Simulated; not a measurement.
## Run report: Si$_{6}$O$_{11}$ (charge +2), single-point calculation

- system: Si$_{6}$O$_{11}$ (defect cell, 17 atoms in the cell, total charge +2)
- method: DFT LDA, scalar-relativistic, plane waves, PAW, PAW set soft_1, no spin polarisation

The structure derives from an entry of the Crystallography Open Database. Figures and captions count atoms from 1; the log counts them from 0 in places.

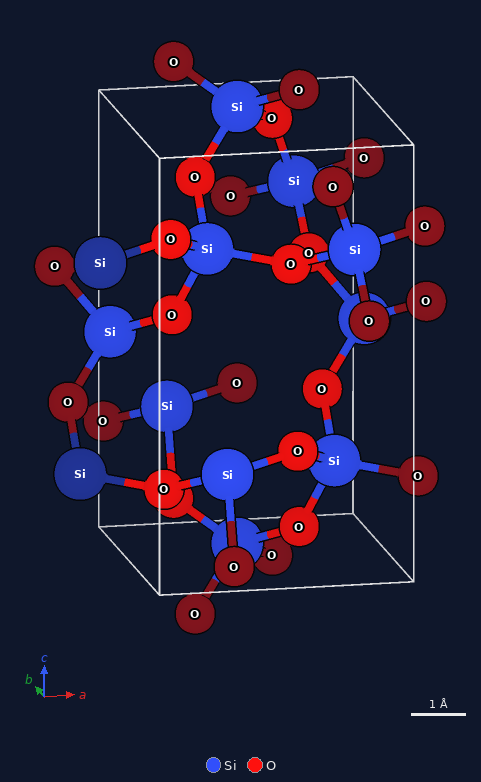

*The structure (ball-and-stick view of the cell of the calculation, seen slightly off an axis; neighbours outside the cell are drawn fainter).*

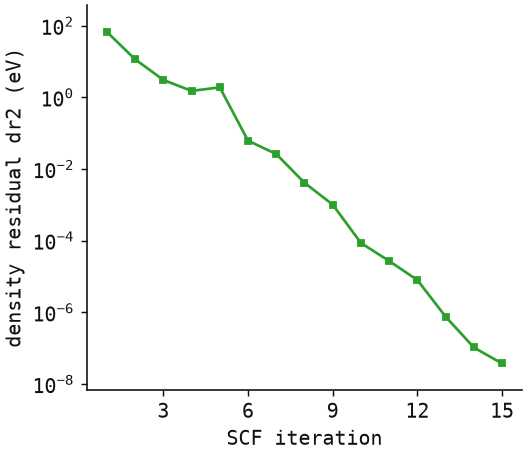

*Convergence of the self-consistent field: density residual dr2 against the SCF iteration.*

The residual falls almost steadily, with no more than small rises.

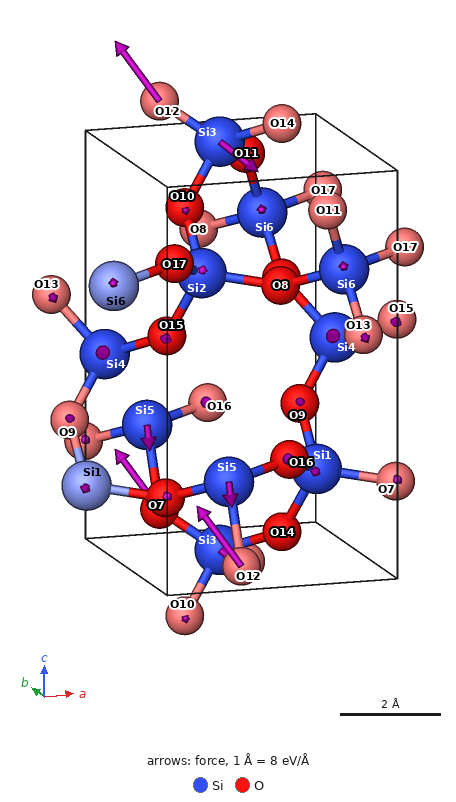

*Forces on the atoms as pink arrows (ball-and-stick view of the cell of the calculation, seen slightly off an axis; neighbours outside the cell are drawn fainter; atoms are numbered from 1 in the order of the input); the smallest are left out.*

The largest act on O12 (12.27 eV/Å); Si3 (8.01 eV/Å); Si5 (4.40 eV/Å). The geometry is not a stationary point of this energy.

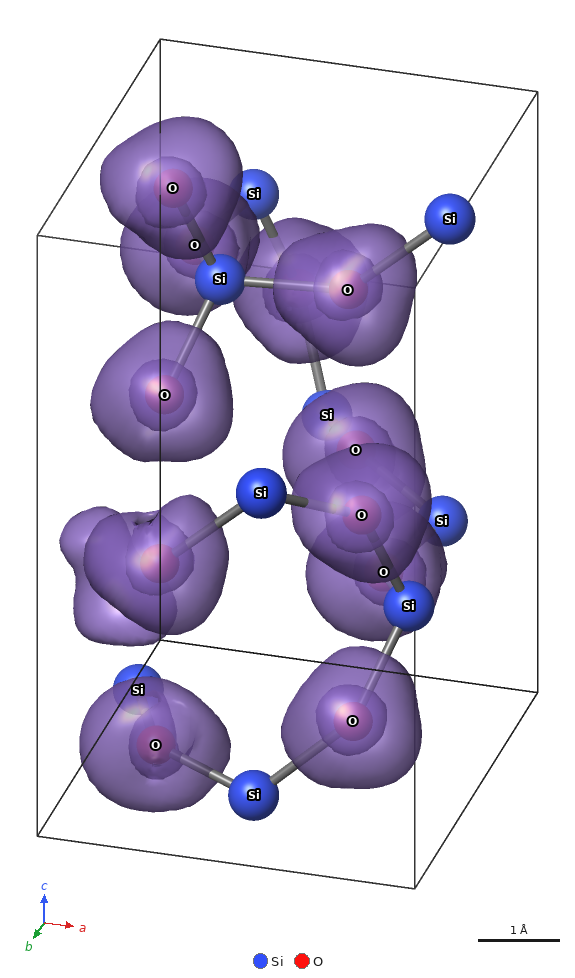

*Isosurface of the ELF at 0.75 (purple), seen at an oblique angle. Core shells and regions of very low density are left out. Sticks mark near contacts. The outline is the calculation cell.*

Values along the shortest contacts: Si–O (1.46 Å): the ELF peaks at about 0.85 between the atoms, which marks a polar covalent bond. Si–O (1.61 Å): the ELF peaks at about 0.85 between the atoms, which marks a shared but strongly polarised pair. The fields are those of the smooth PAW valence density.

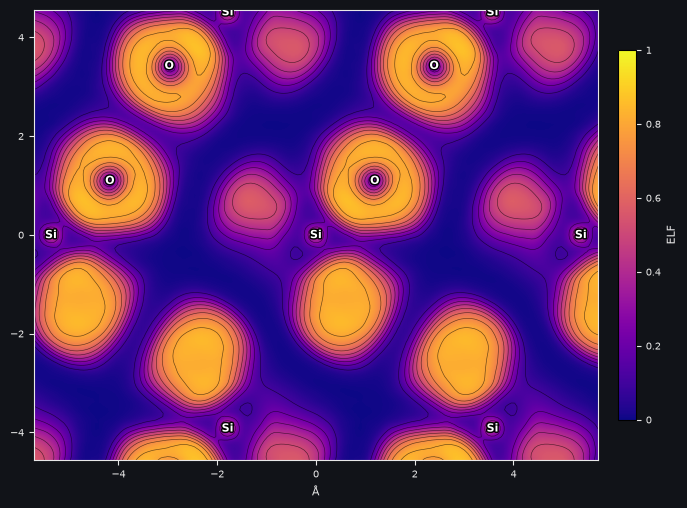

*Electron localisation function on the (100) plane of the calculation cell.*

Atoms in the plane: Si and O. Si–O (1.61 Å): the ELF peaks at about 0.85 between the atoms (a polar covalent bond).

These pictures come from the run below.

**Input file**
```yaml
crystal:
  lattice:
    - [-2.4333868794, 4.2147497096, 0.0]
    - [0.0, 0.0, 5.3651521237]
    - [7.3001606382, 4.2147497096, 0.0]
  atoms:
    - { symbol: Si, position: [0.7676536602, 0.3333333333, 0.2323463398] }
    - { symbol: Si, position: [0.2676536602, 0.3333333333, 0.7323463398] }
    - { symbol: Si, position: [0.4646926795, 0.6666666667, 0.0] }
    - { symbol: Si, position: [0.9646926795, 0.6666666667, 0.5] }
    - { symbol: Si, position: [0.2676536602, 0.0, 0.2676536602] }
    - { symbol: Si, position: [0.7676536602, 0.0, 0.7676536602] }
    - { symbol: O, position: [0.070688496, 0.2213245393, 0.2055640003] }
    - { symbol: O, position: [0.570688496, 0.2213245393, 0.7055640003] }
    - { symbol: O, position: [0.7730017524, 0.5546578727, 0.3618737519] }
    - { symbol: O, position: [0.2730017524, 0.5546578727, 0.8618737519] }
    - { symbol: O, position: [0.6563097516, 0.887991206, 0.9325622479] }
    - { symbol: O, position: [0.2374476767, 0.7626817645, 0.0950480995] }
    - { symbol: O, position: [0.7730017524, 0.7786754607, 0.6381262481] }
    - { symbol: O, position: [0.6563097516, 0.4453421273, 0.0674377521] }
    - { symbol: O, position: [0.1563097516, 0.4453421273, 0.5674377521] }
    - { symbol: O, position: [0.570688496, 0.112008794, 0.2944359997] }
    - { symbol: O, position: [0.070688496, 0.112008794, 0.7944359997] }
total_charge: 2
basis:
  ecutwfc: 420
kpoints:
  mp_grid: { grid: [4, 4, 2] }
hamiltonian:
  xc: lda
  pseudopotentials: { kind: paw, paw: { folder: soft_1 } }
scf:
  occupations: { method: gaussian, width: 0.05 }
output:
  forces: true
  stress: true
  eigenvalues: true
  write_density: true
  write_potential: true
  elf: true
  volumetric_format: npy
```

Run as:
```bash
dft run input.yaml --threads 4 --pin off --max-ram 8192MiB --backend cpu --events-out ev --progress --plain --runs-dir out
```

**What the program printed**
```
Warning: [file] the record states the generating functional pbe (its physics header spells it `PBE`), which answers neither for hamiltonian.xc's functional nor for the lda family's — results may be inconsistent (PPs are generated against a specific XC)
Warning: [file] the record states the generating functional pbe (its physics header spells it `PBE`), which answers neither for hamiltonian.xc's functional nor for the lda family's — results may be inconsistent (PPs are generated against a specific XC)
Engine: dft, x86_64-unknown-linux-gnu
Pseudopotentials: kind: paw
Pseudopotential: Si, paw, valence charge 4, recommended cutoff 420 eV (normal), [file]
Pseudopotential: O, paw, valence charge 6, recommended cutoff 420 eV (normal), [file]
Functional definition: SPW92
  exchange = slater_x
  correlation = pw_c
Crystal: 17 atoms, lattice volume = 220.103 Å³
Basis set: ecut = 420 eV, 4289 PW (Γ)
Bands: 61, of which v1, the nominal top of the filled ones, is band 44 counted from 1 (43 counted from 0)
Symmetry: 1 space group operations
Space group: P1 (ITA 1), of the structure as read, at distance tolerance 6.0e-5 Å
k-points: 20 of 32 (time reversal used)
Non-local potential: Si, projectors of the file, l = 0: 2, l = 1: 2, l = 2: 1
Non-local potential: O, projectors of the file, l = 0: 2, l = 1: 2, l = 2: 1
PAW form: soft (Blöchl's): semilocal exchange-correlation on the pseudo side does not see the compensation charge
PAW frozen core: Si, regenerated for the run's functional, and the local potential with it (the file was generated under x = pbe(κ = 0.804, μ = 0.2195149727645171), c = pbe(β = 0.06672455060314922))
PAW frozen core: O, regenerated for the run's functional, and the local potential with it (the file was generated under x = pbe(κ = 0.804, μ = 0.2195149727645171), c = pbe(β = 0.06672455060314922))
PAW one-centre angular grid: Si, 110 points (default); XC on 64 Gauss nodes
PAW one-centre angular grid: O, 110 points (default); XC on 64 Gauss nodes
Initial density: superposition of atomic densities (chi_scale 0.1, normalization cell, long waves kept (reshape's long-wave potential 0.35 eV rms))
Initial wavefunctions: pseudopotential atomic-orbital guess
Functional: x = slater, c = lda
SCF iter   1: F=—  HF=-9800.917495 eV  |F-HF|=—  |Δ(HF+E_count)|=         —  Δρ=1.70e-1  dr2=6.74e1  ethr=3.10e-3  ⟨swp⟩=6.0  Hψ=5527  notcnv=0  defer=125
preconditioner: auto → Resta (q_TF=auto, 2.342 Å⁻¹)  ε∞=2.8  [insulator: Δε(μ)=3.859 eV  Ē_g=17.582 eV  σ=0.050 eV  W_gap=1.00  n_scr=46 (ndim 8)  ℏωp=23.5 eV  f_vac=0.003  D(μ)=0.00/eV (n_scr^D=0)  ε∞_Penn≈2.8]
SCF iter   2: F=—  HF=-9782.873830 eV  |F-HF|=—  |Δ(HF+E_count)|=    1.80e1  Δρ=7.30e-2  dr2=1.16e1  ethr=3.10e-3  ⟨swp⟩=4.0  Hψ=3196  notcnv=0  defer=255
preconditioner: auto → Kerker (q_TF=auto, 2.342 Å⁻¹)  [metal: Δε(μ)=0.024 eV  Ē_g=15.388 eV  σ=0.050 eV  W_gap=0.26  n_scr=46 (ndim 8)  ℏωp=23.5 eV  f_vac=0.008  D(μ)=8.23/eV (n_scr^D=62)]
SCF iter   3: F=—  HF=-9782.004675 eV  |F-HF|=—  |Δ(HF+E_count)|=   8.69e-1  Δρ=3.47e-2  dr2=3.08e0  ethr=3.10e-3  ⟨swp⟩=4.0  Hψ=2190  notcnv=0  defer=229
SCF iter   4: F=—  HF=-9781.472883 eV  |F-HF|=—  |Δ(HF+E_count)|=   5.32e-1  Δρ=1.97e-2  dr2=1.52e0  ethr=3.10e-3  ⟨swp⟩=2.6  Hψ=1118  notcnv=0  defer=229
SCF iter   5: F=—  HF=-9781.405290 eV  |F-HF|=—  |Δ(HF+E_count)|=   6.76e-2  Δρ=1.94e-2  dr2=1.91e0  ethr=1.73e-3  ⟨swp⟩=1.1  Hψ=1421  notcnv=0  defer=229
SCF iter   6: F=—  HF=-9781.337460 eV  |F-HF|=—  |Δ(HF+E_count)|=   6.78e-2  Δρ=4.25e-3  dr2=6.20e-2  ethr=1.73e-3  ⟨swp⟩=1.0  Hψ=990  notcnv=0  defer=229
SCF iter   7: F=—  HF=-9781.332456 eV  |F-HF|=—  |Δ(HF+E_count)|=   5.00e-3  Δρ=2.61e-3  dr2=2.63e-2  ethr=7.05e-5  ⟨swp⟩=2.2  Hψ=1719  notcnv=0  defer=230
SCF iter   8: F=—  HF=-9781.331128 eV  |F-HF|=—  |Δ(HF+E_count)|=   1.33e-3  Δρ=1.18e-3  dr2=4.15e-3  ethr=2.99e-5  ⟨swp⟩=1.0  Hψ=990  notcnv=0  defer=230
SCF iter   9: F=—  HF=-9781.330852 eV  |F-HF|=—  |Δ(HF+E_count)|=   2.76e-4  Δρ=4.91e-4  dr2=1.02e-3  ethr=4.72e-6  ⟨swp⟩=1.4  Hψ=1001  notcnv=0  defer=230
SCF iter  10: F=—  HF=-9781.330787 eV  |F-HF|=—  |Δ(HF+E_count)|=   6.48e-5  Δρ=1.04e-4  dr2=8.67e-5  ethr=1.16e-6  ⟨swp⟩=1.1  Hψ=992  notcnv=0  defer=230
SCF iter  11: F=—  HF=-9781.330822 eV  |F-HF|=—  |Δ(HF+E_count)|=   3.50e-5  Δρ=8.19e-5  dr2=2.72e-5  ethr=9.86e-8  ⟨swp⟩=2.0  Hψ=1810  notcnv=0  defer=230
SCF iter  12: F=—  HF=-9781.330820 eV  |F-HF|=—  |Δ(HF+E_count)|=   2.64e-6  Δρ=3.47e-5  dr2=8.00e-6  ethr=3.09e-8  ⟨swp⟩=2.2  Hψ=1676  notcnv=0  defer=230
SCF iter  13: F=—  HF=-9781.330819 eV  |F-HF|=—  |Δ(HF+E_count)|=   5.17e-7  Δρ=1.02e-5  dr2=7.62e-7  ethr=9.10e-9  ⟨swp⟩=1.0  Hψ=990  notcnv=0  defer=230
SCF iter  14: F=—  HF=-9781.330819 eV  |F-HF|=—  |Δ(HF+E_count)|=   8.95e-8  Δρ=3.94e-6  dr2=1.05e-7  ethr=8.66e-10  ⟨swp⟩=2.2  Hψ=1654  notcnv=0  defer=230
SCF iter  15: F=-9781.330819 eV  HF=-9781.330819 eV  |F-HF|=2.78e-8  |Δ(HF+E_count)|=   1.41e-8  Δρ=2.03e-6  dr2=3.75e-8  ethr=1.14e-10  ⟨swp⟩=22.4  Hψ=12185  notcnv=0
SCF 1 converged in 15 iterations: F = -9781.330819 eV  dr2 = 3.75e-8
  greatest PAW one-centre occupation: 0.871 electrons in one spin orbital (limit 2), on the O atom at site 11 (counted from 0), in its partial waves of l = 0
SCF converged after 15 iterations
Free energy (F): -9781.330819 eV
Harris-Foulkes:  -9781.330819 eV  (|F-HF|=2.78e-8)
Internal energy: -9781.324516 eV  (E = F + TS)
E sigma→0 (E₀):  -9781.327667 eV
Entropy (-TS):   -0.006303 eV (-0.371 meV/atom)
Fermi energy:    2.302311 eV
--- Per-component energies (eV) ---
  E_band       = -417.349469
  E_kinetic    = 2111.269215
  E_local      = -5574.907870  (includes V_loc(G=0)·N_el)
  E_nonlocal   = 733.782805
  E_hartree    = 2043.143489
  E_xc         = -1092.697457
  E_vxc        = -1261.533519  (∫ρ·V_xc dr)
  E_paw        = -4588.127008  (= ΣΔE_a)
  E_vpaw       = -512.254786  (= ΣTr[D̂ρ^β])
  E_aug_tail   = 0.009277  (compensation charges beyond the density's cutoff)
  E_ewald      = -3415.369089
  E_core_change = 1.572121  (= ΣΔE_core)
  E_smearing   = -0.006303  (= −TS)
  E_closure    = -0.000000  (closes the sum)
  E_deformation_potential = 23.568267  (in the stress; not in F)
  Σ components = -9781.330819   (vs F -9781.330819, Δ=0.00e0)
--- Forces (eV/Å), atoms counted from 1 ---
  atom   1  Si    -1.06334447    -1.01124723     0.69927519
  atom   2  Si     1.06543310     0.97583023    -0.33095749
  atom   3  Si    -7.03972045     2.50779580    -2.88588062
  atom   4  Si     1.81618693    -0.69487166    -2.33010776
  atom   5  Si    -3.90363033    -1.91123675    -0.68556263
  atom   6  Si     1.01778515     0.65061249     0.89858267
  atom   7  O      0.52550301     0.97389778    -1.07226682
  atom   8  O     -0.30523921    -0.24203907     0.07045882
  atom   9  O      0.17738039     0.65397529     1.12003803
  atom  10  O     -1.17061991    -0.43757619    -0.41183686
  atom  11  O     -0.22514955     0.13193192    -0.01689443
  atom  12  O     10.95240124    -0.43105384     5.50760325
  atom  13  O     -1.68398197    -0.02775528    -0.01195777
  atom  14  O      0.45213057     0.56199692    -0.30296167
  atom  15  O     -1.24525746    -0.88000918     1.10215436
  atom  16  O      1.05805753    -0.70499061    -1.38849098
  atom  17  O     -0.42795813    -0.11532955     0.03881889
  max |Σ_I F_I| component: 6.89e-5 eV/Å
--- Stress (GPa, compression-positive) ---
        6.854677      -3.550937       3.241634
       -3.550936       2.869170      -2.292854
        3.241633      -2.292854       1.129170
  P = ⅓ Tr σ = 3.6177 GPa (36.177 kbar)
--- Band table (eV; the first three rows and the last of 20) ---
  k-point 0: bands = ["-17.2082", "-16.7249", "-16.1953", "-15.8107", "-15.7040", "-15.5303", "-15.2745", "-14.8625", "-14.6034", "-14.4343", "-14.4092", "-6.8675", "-5.9005", "-5.7246", "-4.8757", "-3.9061", "-3.7789", "-3.3652", "-3.1222", "-2.9416", "-2.7388", "-2.2063", "-1.6005", "-1.3053", "-1.0844", "-0.8740", "-0.7859", "-0.5800", "-0.4935", "-0.3051", "-0.0156", "0.1541", "0.4579", "0.6057", "0.7052", "0.7723", "0.9327", "1.0813", "1.2460", "1.3376", "1.3944", "1.7351", "2.0299", "2.1967", "2.3348", "6.2464", "8.4012", "8.7507", "9.0951", "10.4363", "10.7852", "11.2462", "11.4651", "11.6844", "12.1703", "12.6755", "12.7862", "12.9819", "13.0985", "13.4973", "13.5465"]
  k-point 1: bands = ["-17.1538", "-16.8523", "-16.0865", "-15.8231", "-15.6999", "-15.5316", "-15.2863", "-14.8767", "-14.5995", "-14.4346", "-14.4149", "-6.8537", "-5.8937", "-5.6865", "-5.0080", "-3.8482", "-3.7159", "-3.3421", "-3.0965", "-2.9948", "-2.7431", "-2.3046", "-1.5917", "-1.2838", "-1.0912", "-0.8831", "-0.7353", "-0.6328", "-0.4328", "-0.2022", "0.0588", "0.2015", "0.2679", "0.5411", "0.6777", "0.7781", "0.9356", "1.0174", "1.1722", "1.3726", "1.4692", "1.6737", "2.1046", "2.2229", "2.3932", "6.1573", "8.3772", "8.9542", "9.4837", "9.9844", "10.5615", "11.1575", "11.5814", "11.6789", "12.3090", "12.4220", "12.8035", "12.9952", "13.1014", "13.4591", "13.6128"]
  k-point 2: bands = ["-17.1433", "-16.6814", "-16.1901", "-16.0553", "-15.7170", "-15.5301", "-15.1733", "-14.8306", "-14.6003", "-14.4349", "-14.4044", "-6.9186", "-6.2624", "-5.2640", "-4.6750", "-4.0063", "-3.7962", "-3.4425", "-3.3291", "-2.9364", "-2.6202", "-2.2625", "-1.7492", "-1.1270", "-1.1000", "-0.8393", "-0.7218", "-0.4783", "-0.4139", "-0.1828", "0.0742", "0.1251", "0.3569", "0.4613", "0.6285", "0.7158", "0.8926", "1.0541", "1.2217", "1.3482", "1.4097", "1.7977", "2.0434", "2.2010", "2.4017", "6.1755", "8.1844", "9.0646", "9.4373", "10.4811", "11.0054", "11.2222", "11.3705", "11.7277", "12.0284", "12.5697", "12.7047", "12.9455", "13.0177", "13.3071", "13.5112"]
  k-point 19: bands = ["-16.8140", "-16.3952", "-16.3407", "-16.1573", "-15.8198", "-15.6971", "-15.1633", "-14.8934", "-14.8356", "-14.5181", "-14.3813", "-6.3893", "-5.5785", "-5.3976", "-5.1751", "-4.2146", "-4.0876", "-3.4619", "-3.0254", "-2.8282", "-2.6205", "-2.1698", "-1.7883", "-1.3761", "-1.1798", "-1.0116", "-0.5977", "-0.3032", "-0.2177", "-0.0971", "0.1054", "0.1870", "0.3109", "0.3236", "0.6279", "0.7101", "0.8126", "1.0266", "1.1758", "1.3283", "1.4665", "1.7180", "1.9781", "1.9866", "2.4012", "6.2588", "8.5528", "9.1937", "10.3608", "10.9503", "11.2578", "11.6073", "11.6381", "11.7589", "12.1604", "12.3005", "12.3606", "12.5214", "12.7655", "12.8852", "13.2909"]
```

**Results in brief**

- outcome: converged
- electrons treated: 88
- free energy: −9781.3308 eV
- Fermi energy: 2.302 eV
- gap on the k-point mesh: 0.06 eV
- pressure: 3.62 GPa
- largest force (length of the vector): 12.267 eV/Å
- hardware: 4 threads of Intel Xeon (Sapphire Rapids), 32 GiB of memory available, shared host
- wall time: 5.8 s (CPU time 22 s)
- peak memory: 0.7 GiB

**Notes**

Warnings of the run: the PAW datasets were made with another functional.
